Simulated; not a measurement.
Run report: C4H2F4, single-point calculation

C4H2F4, computed with UKS r2SCAN/6-31G*.

Some settings of this run were made unusual or wrong on purpose. The geometry comes from this level: PBE0-D4/def2-TZVP.

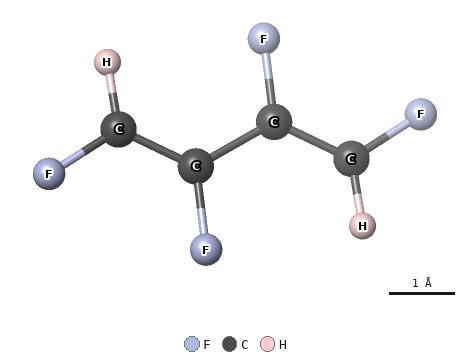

Figure 1. The structure (ball-and-stick view, seen at a tilt).

The input
```yaml
crystal:
  periodic: [false, false, false]
  atoms:
    - {symbol: F, position_ang: [-1.604277, 2.374925, 0.816113]}
    - {symbol: C, position_ang: [-1.094369, 1.474827, -0.013505]}
    - {symbol: C, position_ang: [-0.295110, 0.506459, 0.423568]}
    - {symbol: F, position_ang: [0.020488, 0.409063, 1.715121]}
    - {symbol: C, position_ang: [0.295105, -0.506465, -0.423576]}
    - {symbol: F, position_ang: [-0.020276, -0.408931, -1.715171]}
    - {symbol: C, position_ang: [1.094271, -1.474894, 0.013528]}
    - {symbol: F, position_ang: [1.604384, -2.374852, -0.816115]}
    - {symbol: H, position_ang: [-1.373764, 1.588215, -1.050800]}
    - {symbol: H, position_ang: [1.373539, -1.588357, 1.050846]}
basis:
  gaussian: {orbitals: "6-31G*", final_grid: {core_spheres: 1, valence_spheres: 1, degree: 5}}
magnetization: {spin_polarized: true, initial_magnetization: 0}
hamiltonian: {xc: {name: r2SCAN}}
output: {forces: true}
```

Run as:
```bash
dft run in.yaml --threads 4 --pin off --events-out ev --progress --plain --max-ram 11315MiB
```

Log
```
Functional definition: r2SCAN
  name "r2SCAN"
  cite "Furness, Kaplan, Ning, Perdew & Sun, J. Phys. Chem. Lett. 11, 8208 (2020) doi:10.1021/acs.jpclett.0c02405"
  cite "Furness, Kaplan, Ning, Perdew & Sun, J. Phys. Chem. Lett. 11, 9248 (2020) doi:10.1021/acs.jpclett.0c03077"
  parent r2scan
  parameter k0 = 0.174
  parameter k1 = 0.065
  parameter a1 = 4.9479
  exchange = r2scan_x(k0 = k0, k1 = k1, a1 = a1)
  correlation = r2scan_c
1244 factors; their error is unknown
mean field evaluation 1: about -15036.0120 eV, gradient 2.5e1 eV
mean field evaluation 2: about -15037.1570 eV, gradient 1.8e1 eV
mean field evaluation 4: about -15038.4461 eV, gradient 1.8e0 eV
mean field evaluation 8: about -14989.8485 eV, gradient 2.9e1 eV
mean field evaluation 16: about -14992.2266 eV, gradient 3.3e-3 eV
mean field -14992.22661831 eV, -550.9541661268 hartree, gradient 1.2e-5 eV, S^2 0.000000; 1 other end points of the search recorded, 0 dependent functions left out
the calculation of the forces begins
reference -14992.22662635 eV, -550.9541664223 hartree; 31, 31 occupied and 93, 93 virtual orbitals, 1244 factors
Total energy: -14992.22662635 eV, -550.9541664223 hartree
Atom 0 at    -1.604277     2.374925     0.816113 Å, force     4.455961    -6.935173    -3.588920 eV/Å
Atom 1 at    -1.094369     1.474827    -0.013505 Å, force    13.784389   -15.711612    11.412565 eV/Å
Atom 2 at    -0.295110     0.506459     0.423568 Å, force    -7.685996     7.885813    -9.814439 eV/Å
Atom 3 at     0.020488     0.409063     1.715121 Å, force    -3.249817     1.173847   -12.623974 eV/Å
Atom 4 at     0.295105    -0.506465    -0.423576 Å, force     7.686995    -7.885253     9.814735 eV/Å
Atom 5 at    -0.020276    -0.408931    -1.715171 Å, force     3.246728    -1.176038    12.624462 eV/Å
Atom 6 at     1.094271    -1.474894     0.013528 Å, force   -13.778101    15.715889   -11.414372 eV/Å
Atom 7 at     1.604384    -2.374852    -0.816115 Å, force    -4.459285     6.933112     3.589720 eV/Å
Atom 8 at    -1.373764     1.588215    -1.050800 Å, force     0.668261    -0.535367     1.445598 eV/Å
Atom 9 at     1.373539    -1.588357     1.050846 Å, force    -0.669135     0.534783    -1.445375 eV/Å
Dipole moment:    -0.000029    -0.000022     0.000006 e Å
```

What the run reported

```json
{"quantity": "outcome", "value": "converged"}
{"quantity": "total energy", "value": "−14992.2266 eV"}
{"quantity": "SCF solution under orbital rotations", "value": "stable"}
{"quantity": "largest force (length of the vector)", "value": "23.814 eV/Å"}
{"quantity": "dipole moment", "value": "0.00 D"}
{"quantity": "hardware", "value": "4 threads of Arm Neoverse V2, 23 GiB of memory available, shared host"}
{"quantity": "wall time", "value": "2.5 s (CPU time 8.3 s)"}
{"quantity": "peak memory", "value": "0.48 GiB"}
```

A setting was made wrong on purpose: grid. The program still converged, but the numbers can't be taken as results for the intended system.
